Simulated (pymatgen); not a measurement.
# Replacing Ca by Ba in CsCaBr₃: what the powder lines tell

CsCaBr₃, cubic, space group Pm3̄m (No. 221), a = 5.709 Å (computed by DFT). Kinematic patterns for Fe Kα radiation (1.9373 Å), with 5 %, 10 % and 50 % of the Ca atoms replaced at random by Ba. Each pattern is scaled to its strongest line.

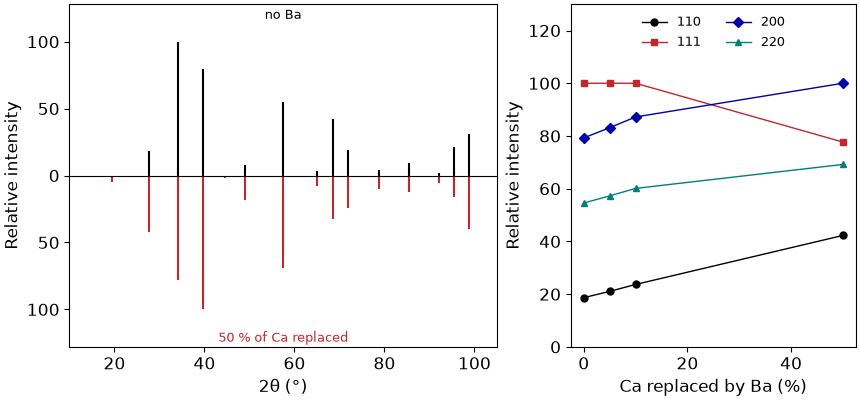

(110) at 27.77° changes most, from 19 % of the strongest line to 42 %. Ba has 56 electrons, Ca 20, so the site scatters X-rays more strongly, and lines in which it adds to or cancels the other atoms grow or fade. The cell was kept fixed, so the lines stay where they are; in a real solid solution the lattice constants would change too and shift them. The run says nothing on whether this crystal structure is the stable one.

What the underlying runs cost (pymatgen, X-ray powder pattern, CsCaBr3): 4 runs, 1.5 s each, on 1 thread of Arm Neoverse V1, shared host.
